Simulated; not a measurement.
# Charge state −1 of Mg_Sr in SrBr2 (Pnma)

Aim: the structure, spin and electronic states of Mg_Sr in SrBr2 (Pnma) with charge −1. The model is a cell of 48 host atoms with 1 Sr taken out and 1 Mg put in.

Method: plane-wave PAW DFT, PBEsol; relaxation and single points of a defect supercell at fixed charge in a uniform background.

## Step 1: The structure

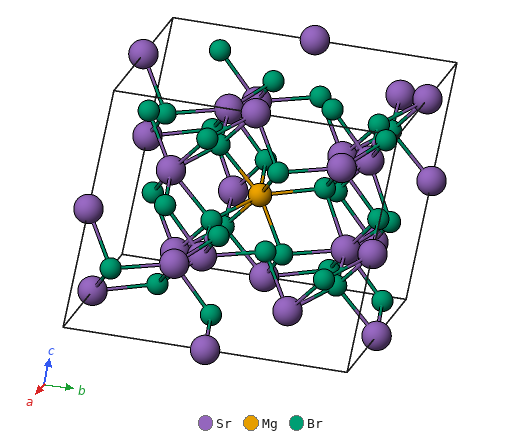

The cell as given, slightly off an axis (strontium purple, magnesium orange, bromine teal). Bonds to atoms that aren't drawn are left out. Some periodic images of atoms are drawn too.

The cell holds 48 atoms: 15 Sr, 1 Mg and 32 Br. Cell: a = 14.399 Å, b = 14.399 Å, c = 14.399 Å, α = 77.5°, β = 142.0°, γ = 115.3°. It derives from SrBr2 (space group Pnma). Nearest the centre at fractional (0.693, 0.652, 0.709): Mg16 at 0.00 Å, Br36 at 3.04 Å, Br34 at 3.04 Å, Br40 at 3.05 Å, Br20 at 3.12 Å, Br21 at 3.12 Å, Br23 at 3.12 Å, Br44 at 3.13 Å. The cell carries charge −1.

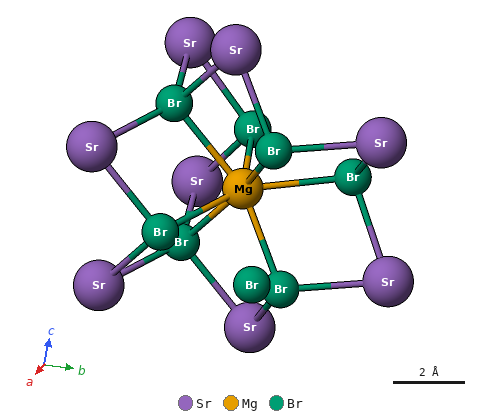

The atoms within 5 Å of the centre. Bonds to atoms that aren't drawn are left out.

Screening for the image-charge correction: ε∞ = (3.26, 3.26, 3.29), ε0 = (6.43, 6.55, 6.35), computed on the host (DFPT, PBEsol).

The cell's shortest repeat is 9.4 Å.

Spin is on, and the cell's moment is fixed at 1 μB.

## Step 2: Relaxing the atoms, PBEsol

Each atom starts 0.05 Å or so off its site in a random direction: a symmetric start keeps its symmetry, and would miss off-centre moves and Jahn–Teller distortions. Forces are taken at the zone centre alone. The cell holds 1 electron more than the neutral one, with a uniform background that keeps it neutral on the whole. The electron count is odd, so at least one spin is unpaired; this run locks the moment at 1 μB.

Contents of qm1_M1.relax/input.yaml:

```yaml
crystal:
  lattice:
    - [-11.22793381, 4.68531592, 7.70129126]
    - [11.22793381, -4.68531592, 7.70129126]
    - [11.22793381, 4.68531592, -7.70129126]
  atoms:
    - { symbol: Sr, position: [0.19314352, 0.48405612, 0.5409126] }
    - { symbol: Sr, position: [0.19314352, 0.98405612, 0.0409126] }
    - { symbol: Sr, position: [0.69314352, 0.48405612, 0.0409126] }
    - { symbol: Sr, position: [0.69314352, 0.98405612, 0.5409126] }
    - { symbol: Sr, position: [0.30685648, 0.01594388, 0.4590874] }
    - { symbol: Sr, position: [0.30685648, 0.51594388, 0.9590874] }
    - { symbol: Sr, position: [0.80685648, 0.01594388, 0.9590874] }
    - { symbol: Sr, position: [0.80685648, 0.51594388, 0.4590874] }
    - { symbol: Sr, position: [0.30685648, 0.34776908, 0.2909126] }
    - { symbol: Sr, position: [0.30685648, 0.84776908, 0.7909126] }
    - { symbol: Sr, position: [0.80685648, 0.34776908, 0.7909126] }
    - { symbol: Sr, position: [0.80685648, 0.84776908, 0.2909126] }
    - { symbol: Sr, position: [0.19314352, 0.15223092, 0.7090874] }
    - { symbol: Sr, position: [0.19314352, 0.65223092, 0.2090874] }
    - { symbol: Sr, position: [0.69314352, 0.15223092, 0.2090874] }
    - { symbol: Sr, position: [0.69314352, 0.65223092, 0.7090874] }
    - { symbol: Br, position: [0.18381486, 0.00404352, 0.57022867] }
    - { symbol: Br, position: [0.18381486, 0.50404352, 0.07022867] }
    - { symbol: Br, position: [0.68381486, 0.00404352, 0.07022867] }
    - { symbol: Br, position: [0.68381486, 0.50404352, 0.57022867] }
    - { symbol: Br, position: [0.31618514, 0.49595648, 0.42977133] }
    - { symbol: Br, position: [0.31618514, 0.99595648, 0.92977133] }
    - { symbol: Br, position: [0.81618514, 0.49595648, 0.92977133] }
    - { symbol: Br, position: [0.81618514, 0.99595648, 0.42977133] }
    - { symbol: Br, position: [0.43496166, 0.37241773, 0.18745608] }
    - { symbol: Br, position: [0.43496166, 0.87241773, 0.68745608] }
    - { symbol: Br, position: [0.93496166, 0.37241773, 0.68745608] }
    - { symbol: Br, position: [0.93496166, 0.87241773, 0.18745608] }
    - { symbol: Br, position: [0.18381486, 0.11358619, 0.17977133] }
    - { symbol: Br, position: [0.18381486, 0.61358619, 0.67977133] }
    - { symbol: Br, position: [0.68381486, 0.11358619, 0.67977133] }
    - { symbol: Br, position: [0.68381486, 0.61358619, 0.17977133] }
    - { symbol: Br, position: [0.06503834, 0.25249442, 0.43745608] }
    - { symbol: Br, position: [0.06503834, 0.75249442, 0.93745608] }
    - { symbol: Br, position: [0.56503834, 0.25249442, 0.93745608] }
    - { symbol: Br, position: [0.56503834, 0.75249442, 0.43745608] }
    - { symbol: Br, position: [0.06503834, 0.12758227, 0.81254392] }
    - { symbol: Br, position: [0.06503834, 0.62758227, 0.31254392] }
    - { symbol: Br, position: [0.56503834, 0.12758227, 0.31254392] }
    - { symbol: Br, position: [0.56503834, 0.62758227, 0.81254392] }
    - { symbol: Br, position: [0.31618514, 0.38641381, 0.82022867] }
    - { symbol: Br, position: [0.31618514, 0.88641381, 0.32022867] }
    - { symbol: Br, position: [0.81618514, 0.38641381, 0.32022867] }
    - { symbol: Br, position: [0.81618514, 0.88641381, 0.82022867] }
    - { symbol: Br, position: [0.43496166, 0.24750558, 0.56254392] }
    - { symbol: Br, position: [0.43496166, 0.74750558, 0.06254392] }
    - { symbol: Br, position: [0.93496166, 0.24750558, 0.06254392] }
    - { symbol: Br, position: [0.93496166, 0.74750558, 0.56254392] }
  supercell: [1, 1, 1]
  defects: [{ substitution: { at: 15, symbol: Mg } }]
total_charge: -1
basis:
  ecutwfc: 420
  xc_grid: 2
hamiltonian:
  xc: pbesol
kpoints:
  mp_grid: { grid: [1, 1, 1] }
magnetization:
  spin_polarized: true
  initial_magnetization: 1
  spin_locking: { lock_magnetization: hard }
scf:
  occupations: { method: fixed }
  max_iter: 80
output:
  forces: true
  charged_corrections: { epsilon: [3.26, 3.26, 3.29], static_epsilon: [6.43, 6.55, 6.35] }
relax:
  f_tol: 0.02
  max_steps: 80
  random_displacement: { amplitude: 0.05, seed: 92 }
checkpoint:
  write: "../qm1_M1.relax.run"
  compress: false
  write_wavefunctions: true
  write_every: 100000
```

Command:

```console
$ dft run input.yaml --threads 4 --pin off --max-ram 6594MiB --backend cpu --events-out ev --progress --plain --runs-dir out
```

Numbers of over 12 decimals in the logs are rounded to 6 here.

The program printed:

```text
[... repeated set-up lines and file paths are left out, and long positions are rounded to six places ...]
Engine: dft, aarch64-unknown-linux-gnu
Pseudopotentials: kind: paw
Pseudopotential: Sr, paw, valence charge 10, recommended cutoff 420 eV (normal), Sr.paw
Pseudopotential: Mg, paw, valence charge 10, recommended cutoff 420 eV (normal), Mg.paw
Pseudopotential: Br, paw, valence charge 7, recommended cutoff 420 eV (normal), Br.paw
Functional definition: PBEsol
  exchange = pbesol_x
  correlation = pbesol_c
Crystal: 48 atoms, lattice volume = 1620.549 Å³
Basis set: ecut = 420 eV, 31671 PW (Γ), exchange–correlation on 200×200×200 points (8 copies of the dense FFT grid, shifted against one another)
Bands: 241, of which v1, the nominal top of the filled ones, is band 193 counted from 1 (192 counted from 0)
Symmetry: 1 space group operations
k-points: 1
Non-local potential: Sr, projectors of the file, l = 0: 3, l = 1: 2, l = 2: 2
Non-local potential: Mg, projectors of the file, l = 0: 3, l = 1: 2, l = 2: 1
Non-local potential: Br, projectors of the file, l = 0: 2, l = 1: 2, l = 2: 2
PAW form: soft (Blöchl's): semilocal exchange-correlation on the pseudo side does not see the compensation charge
PAW frozen core: Sr, regenerated for the run's functional, and the local potential with it (the file was generated under x = pbe(κ = 0.804, μ = 0.219515), c = pbe(β = 0.066725))
PAW frozen core: Mg, regenerated for the run's functional, and the local potential with it (the file was generated under x = pbe(κ = 0.804, μ = 0.219515), c = pbe(β = 0.066725))
PAW frozen core: Br, regenerated for the run's functional, and the local potential with it (the file was generated under x = pbe(κ = 0.804, μ = 0.219515), c = pbe(β = 0.066725))
PAW one-centre angular grid: Sr, 110 points (default); XC on 64 Gauss nodes
PAW one-centre angular grid: Mg, 110 points (default); XC on 64 Gauss nodes
PAW one-centre angular grid: Br, 110 points (default); XC on 64 Gauss nodes
Initial density: superposition of atomic densities (chi_scale 0.1, normalization cell, long waves kept (reshape's long-wave potential 0.14 eV rms))
Starting moments: Σ|m| = 1 μB on 48 of 48 sites
Initial wavefunctions: pseudopotential atomic-orbital guess
Functional: x = pbesol(κ = 0.804, μ = 0.123457), c = pbesol(β = 0.046)
SCF iter   1: F=—  HF=-141975.487343 eV  |F-HF|=—  |Δ(HF+E_count)|=         —  Δρ=1.84e-2 (↑1.82e-2 ↓1.84e-2)  dr2=5.75e1  dr2_m=8.68e-3  M=1.000 μB ∫|m|=1.004 μB  β_m=0.30  ethr=3.10e-3  ⟨swp⟩=9.0  Hψ=2173  notcnv=0  defer=92
preconditioner: auto → Resta (q_TF=auto, 2.147 Å⁻¹)  ε∞=5.1  [insulator: Δε(μ)=0.174 eV  Ē_g=6.327 eV  n_scr=260 (ndim 8)  ℏωp=12.8 eV  f_vac=0.013  ε∞_Penn≈5.1]
spin=Collinear: Resta preconditioning applied to the charge; magnetization (m = ρ↑ − ρ↓) channel mixes plain (no charge-response kernel on spin).
SCF iter   2: F=—  HF=-141964.208413 eV  |F-HF|=—  |Δ(HF+E_count)|=    1.13e1  Δρ=1.16e-2 (↑1.13e-2 ↓1.16e-2)  dr2=2.42e1  dr2_m=7.34e-3  M=1.000 μB ∫|m|=1.008 μB  β_m=0.56  ethr=3.10e-3  ⟨swp⟩=5.0  Hψ=765  notcnv=0  defer=88
SCF iter   3: F=—  HF=-141955.539773 eV  |F-HF|=—  |Δ(HF+E_count)|=    8.67e0  Δρ=2.92e-3 (↑2.91e-3 ↓2.92e-3)  dr2=1.37e0  dr2_m=1.99e-3  M=1.000 μB ∫|m|=1.053 μB  β_m=0.78  ethr=3.10e-3  ⟨swp⟩=7.5  Hψ=901  notcnv=0  defer=89
SCF iter   4: F=—  HF=-141955.357635 eV  |F-HF|=—  |Δ(HF+E_count)|=   1.82e-1  Δρ=1.29e-3 (↑1.25e-3 ↓1.29e-3)  dr2=2.02e-1  dr2_m=7.45e-5  M=1.000 μB ∫|m|=1.061 μB  β_m=0.84  ethr=3.55e-4  ⟨swp⟩=4.5  Hψ=822  notcnv=0  defer=93
SCF iter   5: F=—  HF=-141955.352281 eV  |F-HF|=—  |Δ(HF+E_count)|=   5.35e-3  Δρ=3.07e-4 (↑2.95e-4 ↓3.07e-4)  dr2=1.47e-2  dr2_m=2.03e-5  M=1.000 μB ∫|m|=1.060 μB  β_m=0.92  ethr=5.24e-5  ⟨swp⟩=4.0  Hψ=673  notcnv=0  defer=93
SCF iter   6: F=—  HF=-141955.365750 eV  |F-HF|=—  |Δ(HF+E_count)|=   1.35e-2  Δρ=9.86e-5 (↑9.86e-5 ↓9.78e-5)  dr2=1.07e-3  dr2_m=1.31e-6  M=1.000 μB ∫|m|=1.064 μB  β_m=0.95  ethr=3.81e-6  ⟨swp⟩=5.5  Hψ=672  notcnv=0  defer=93
SCF iter   7: F=—  HF=-141955.367729 eV  |F-HF|=—  |Δ(HF+E_count)|=   1.98e-3  Δρ=2.68e-5 (↑2.68e-5 ↓2.65e-5)  dr2=9.47e-5  dr2_m=1.63e-7  M=1.000 μB ∫|m|=1.064 μB  β_m=0.97  ethr=2.78e-7  ⟨swp⟩=2.5  Hψ=874  notcnv=0  defer=93
SCF iter   8: F=—  HF=-141955.368028 eV  |F-HF|=—  |Δ(HF+E_count)|=   3.00e-4  Δρ=9.68e-6 (↑9.68e-6 ↓9.66e-6)  dr2=9.05e-6  dr2_m=7.15e-8  M=1.000 μB ∫|m|=1.064 μB  β_m=0.99  ethr=2.60e-9  ⟨swp⟩=3.5  Hψ=1860  notcnv=0
SCF iter   9: F=-141955.368052 eV  HF=-141955.368051 eV  |F-HF|=9.77e-7  |Δ(HF+E_count)|=   2.27e-5  Δρ=3.32e-6 (↑3.32e-6 ↓3.19e-6)  dr2=8.72e-7  dr2_m=1.88e-9  M=1.000 μB ∫|m|=1.064 μB  ethr=2.35e-9  ⟨swp⟩=4.5  Hψ=1335  notcnv=0
SCF 1 converged in 9 iterations: F = -141955.368052 eV  dr2 = 8.72e-7
  greatest PAW one-centre occupation: 1.000 electrons in one spin orbital (limit 2), on the Mg atom at site 15 (counted from 0), in its partial waves of l = 0
relax step   1: F+E_penalty+E_count = -141955.36805209 eV  Δ(F+E_penalty+E_count) = +0.000e0 eV  max|allowed force component| = 5.049e-1 eV/Å  Δτ_max = 0.0000 Å  (9 SCF iters, dr2 threshold 1.00e-5 eV, accepted)
[... the SCF cycles and remarks between the steps are left out from here to the last step ...]
relax step   2: F+E_penalty+E_count = -141955.65937424 eV  Δ(F+E_penalty+E_count) = -2.913e-1 eV  max|allowed force component| = 1.285e-1 eV/Å  Δτ_max = 0.1124 Å  (6 SCF iters, dr2 threshold 1.59e-5 eV, accepted)
relax step   3: F+E_penalty+E_count = -141955.69018934 eV  Δ(F+E_penalty+E_count) = -3.082e-2 eV  max|allowed force component| = 6.699e-2 eV/Å  Δτ_max = 0.0524 Å  (6 SCF iters, dr2 threshold 1.03e-6 eV, accepted)
relax step   4: F+E_penalty+E_count = -141955.69974948 eV  Δ(F+E_penalty+E_count) = -9.560e-3 eV  max|allowed force component| = 6.515e-2 eV/Å  Δτ_max = 0.0878 Å  (7 SCF iters, accepted)
relax step   5: F+E_penalty+E_count = -141955.70387044 eV  Δ(F+E_penalty+E_count) = -4.121e-3 eV  max|allowed force component| = 1.246e-2 eV/Å  Δτ_max = 0.0360 Å  (5 SCF iters, dr2 threshold 1.15e-6 eV, accepted)
iter 1 solved again at ethr=1.59e-10 eV; its pass at ethr=3.10e-3 eV (dr2=6.11e-7 eV) is discarded
SCF iter   1: F=—  HF=-141955.703870 eV  |F-HF|=—  |Δ(HF+E_count)|=         —  Δρ=2.38e-6 (↑2.35e-6 ↓2.38e-6)  dr2=6.11e-7  dr2_m=2.15e-9  M=1.000 μB ∫|m|=1.070 μB  β_m=0.30  ethr=1.59e-10  ⟨swp⟩=1.0  Hψ=1184  notcnv=0  defer=91
SCF iter   2: F=—  HF=-141955.703870 eV  |F-HF|=—  |Δ(HF+E_count)|=   9.08e-8  Δρ=1.80e-6 (↑1.77e-6 ↓1.80e-6)  dr2=3.94e-7  dr2_m=1.25e-9  M=1.000 μB ∫|m|=1.070 μB  β_m=0.65  ethr=1.59e-10  ⟨swp⟩=1.5  Hψ=399  notcnv=0  defer=91
SCF iter   3: F=-141955.703871 eV  HF=-141955.703871 eV  |F-HF|=1.66e-8  |Δ(HF+E_count)|=   2.63e-7  Δρ=4.13e-7 (↑4.13e-7 ↓3.94e-7)  dr2=1.97e-8  dr2_m=6.81e-11  M=1.000 μB ∫|m|=1.070 μB  ethr=2.60e-11  ⟨swp⟩=3.0  Hψ=1635  notcnv=0
SCF 6 converged in 3 iterations: F = -141955.703871 eV  dr2 = 1.97e-8
relax step   6: F+E_penalty+E_count = -141955.70387061 eV  Δ(F+E_penalty+E_count) = -1.672e-7 eV  max|allowed force component| = 1.244e-2 eV/Å  Δτ_max = 0.0000 Å  (3 SCF iters, accepted)
NSCF: frozen V_eff on 1 k-points
the band table was solved once a step of the walk had ended and its energy, with any forces and stress, was formed, with the checks that follow a solve (2630 applications of the Hamiltonian). They found nothing against the state; [...]
SCF converged after 3 iterations
Magnetization: 1.0000 μB (193.0000 up, 192.0000 down)
Absolute magnetization: 1.0731 μB (∫|ρ↑−ρ↓|, with the PAW one-centre terms)
Spin contamination: 0.0020 ħ² per cell (⟨S²⟩ above its minimum at these occupations)
Per-site moments (μB) at R_I (Å): [(0.00504519, 1.247758), (0.00560013, 1.244957), (0.00503405, 1.247813), [... 45 left out ...]
Free energy (F): -141955.703871 eV
Harris-Foulkes:  -141955.703871 eV  (|F-HF|=1.66e-8)
Internal energy: -141955.703871 eV  (E = F + TS)
E sigma→0 (E₀):  -141955.703871 eV
Fermi energy:    6.417585 (↑ 6.417585, ↓ 2.719590) eV
--- Per-component energies (eV) ---
  E_band       = -2774.373404
  E_kinetic    = 8047.627288
  E_local      = -20677.999420  (includes V_loc(G=0)·N_el)
  E_nonlocal   = 5410.062884
  E_hartree    = 5644.976978
  E_xc         = -10999.612683
  E_vxc        = -5816.884049  (∫ρ·V_xc dr)
  E_paw        = -110440.482650  (= ΣΔE_a)
  E_vpaw       = -1027.136973  (= ΣTr[D̂ρ^β])
  E_aug_tail   = -0.000022  (compensation charges beyond the density's cutoff)
  E_ewald      = -18945.302970
  E_core_change = 5.026724  (= ΣΔE_core)
  E_smearing   = -0.000000  (= −TS)
  E_closure    = -0.000000  (closes the sum)
  E_deformation_potential = -10.580792  (in the stress; not in F)
  Σ components = -141955.703871   (vs F -141955.703871, Δ=0.00e0)
--- Forces (eV/Å), atoms counted from 1 ---
  atom   1  Sr     0.00798059     0.00590241    -0.00658141
  atom   2  Sr    -0.00293512    -0.00206144    -0.00187212
  [... 1 atom left out ...]
  atom   4  Sr     0.00076796    -0.00118982    -0.00362638
  [... 9 atoms left out ...]
  atom  14  Sr     0.00317642    -0.00002422     0.00805574
  [... 1 atom left out ...]
  atom  16  Mg    -0.00720226    -0.00117225    -0.01017395
  [... 3 atoms left out ...]
  atom  20  Br     0.00302283     0.00007682    -0.00795159
  atom  21  Br    -0.00050487     0.01028301     0.00368344
  [... 1 atom left out ...]
  atom  23  Br    -0.00197795    -0.01243645     0.00316727
  [... 10 atoms left out ...]
  atom  34  Br     0.00459304    -0.00297103    -0.00221950
  [... 1 atom left out ...]
  atom  36  Br     0.00328811     0.00317030    -0.00020511
  [... 3 atoms left out ...]
  atom  40  Br    -0.00350900     0.00034996     0.00465290
  [... 3 atoms left out ...]
  atom  44  Br     0.00414765    -0.00009090     0.00381634
  [... 4 atoms left out ...]
  max |Σ_I F_I| component: 5.54e-5 eV/Å
--- Charged-cell corrections in eV (Makov–Payne, q = -1.000 e, ε = [6.430, 6.550, 6.350]) ---
  F (periodic)     = -141955.703871  (uncorrected; the corrections below are reported, never added to it)
  E_corr1          = +0.260469  (monopole, q²α_M/2ε̄L, of the cell on which ε is isotropic)
  F Makov-Payne    = -141955.443402  (F + E_corr1; no measured alignment; for a localised charge, not one spread in a band: unchecked)
  no potential alignment in this run, which stands beside a crystal: run the host's input off dft write-host-input, and read the two finished runs by dft place-levels (neither reads a slab, a wire or a sheet, whose cell leaves a vacuum)
--- Band table (eV) ---
  k-point 0 ↑: bands = ["-70.8943", "-37.8537", "-37.8369", "-37.8351", [... 233 left out ...] "9.2430", "9.3212", "9.3519", "9.3664"]
  k-point 0 ↓: bands = ["-70.8191", "-37.7657", "-37.7523", "-37.7505", [... 233 left out ...] "9.2968", "9.3367", "9.3623", "9.3915"]
--- Relaxed structure (6 steps of the walk, 6 accepted, 0 SCFs on fresh bases) ---
  F+E_penalty+E_count = -141955.70387061 eV   max|allowed force component| = 1.244e-2 eV/Å
  atoms:
    - { symbol: Sr, position: [0.198271, 0.486722, 0.538762] }
    - { symbol: Sr, position: [0.187720, 0.979085, 0.039533] }
    [... 1 atom left out ...]
    - { symbol: Sr, position: [0.689956, 0.979020, 0.541708] }
    [... 9 atoms left out ...]
    - { symbol: Sr, position: [0.193117, 0.651275, 0.208659] }
    [... 1 atom left out ...]
    - { symbol: Mg, position: [0.694933, 0.653162, 0.709270] }
    [... 3 atoms left out ...]
    - { symbol: Br, position: [0.684932, 0.504065, 0.569681] }
    - { symbol: Br, position: [0.313485, 0.496078, 0.425455] }
    [... 1 atom left out ...]
    - { symbol: Br, position: [0.821201, 0.496089, 0.933196] }
    [... 10 atoms left out ...]
    - { symbol: Br, position: [0.044724, 0.747962, 0.928910] }
    [... 1 atom left out ...]
    - { symbol: Br, position: [0.569513, 0.747889, 0.453919] }
    [... 3 atoms left out ...]
    - { symbol: Br, position: [0.569662, 0.626230, 0.807025] }
    [... 3 atoms left out ...]
    - { symbol: Br, position: [0.816550, 0.888862, 0.822828] }
    [... 4 atoms left out ...]
```

Wall time 79 s (4 threads of Arm Neoverse V2, shared host); peak memory 2.7 GiB; 5.1 min of CPU time.

Step by step:

```csv
step,energy less that of the first step (eV),largest force component (eV/Å)
1,0.0000,0.5049
2,-0.2913,0.1285
3,-0.3221,0.0670
4,-0.3317,0.0651
5,-0.3358,0.0125
6,-0.3358,0.0124
```

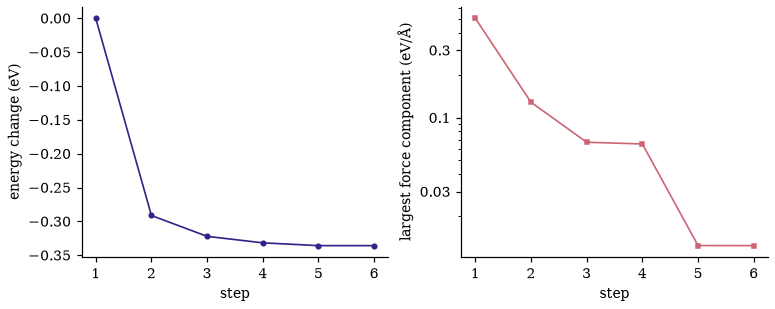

Energy and largest force along the relaxation.

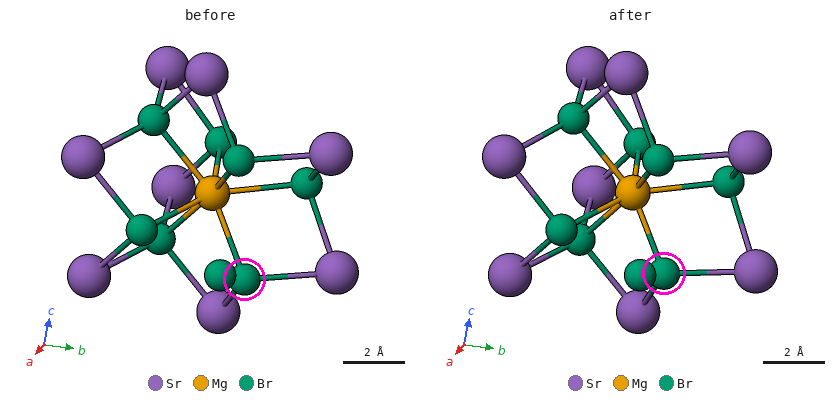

Before and after: the atoms that start within 5 Å of the centre. Br36, which moves most, is ringed if it is among them. Bonds to atoms that aren't drawn are left out.

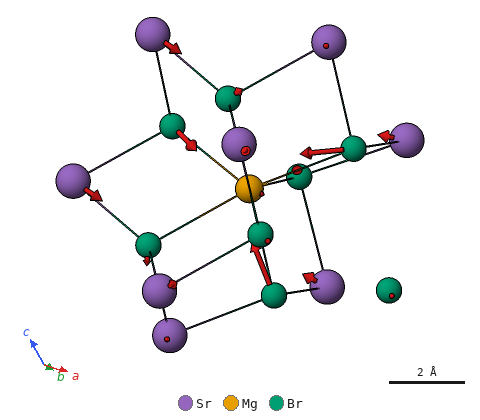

Displacements in the relaxation from the typed sites near the centre, exaggerated, the mean shift taken out; the longest in the cell stands for 0.19 Å. Bonds to atoms that aren't drawn are left out.

The atoms that moved most (Å, from the sites as typed, ahead of the random displacement, the mean shift of all atoms taken out):

```csv
atom,dx,dy,dz,length
Br36,0.083,0.118,-0.129,0.193
Br34,0.081,-0.116,-0.127,0.190
Br40,-0.129,0.000,0.066,0.145
Sr1,-0.052,-0.001,0.075,0.091
Sr3,-0.051,0.000,0.073,0.089
Sr4,-0.012,0.010,-0.071,0.073
Sr2,-0.011,-0.011,-0.071,0.073
Br38,0.057,-0.001,0.034,0.066
```

The largest force component ends at 0.0124 eV/Å, within the tolerance of 0.02 eV/Å. The energy fell by 0.34 eV, counted from the randomly displaced start.

Neighbours of Mg16 at the end:

```csv
atom,distance (Å)
Br34,2.847
Br36,2.848
Br40,2.925
Br20,3.133
Br23,3.153
Br21,3.156
Br44,3.171
Sr14,4.683
```

(Part 1 of 2 ends here.)

[Logs are printed without paths, hosts, clocks, repeated set-up lines and the standing remarks that a program may print on its own settings, such as how far it seeks lower states.]

[Hosts, paths, dates, database ids (printed as entryN), source tags and the programs' standing remarks are cut or masked in the printed files.]

[A defect's name tells the site on which it was built; relaxed atoms can leave that site.]

[For some hosts the program warned that the k-mesh of the response run may be too coarse for force constants and the static dielectric constant; such warnings are not shown here.]
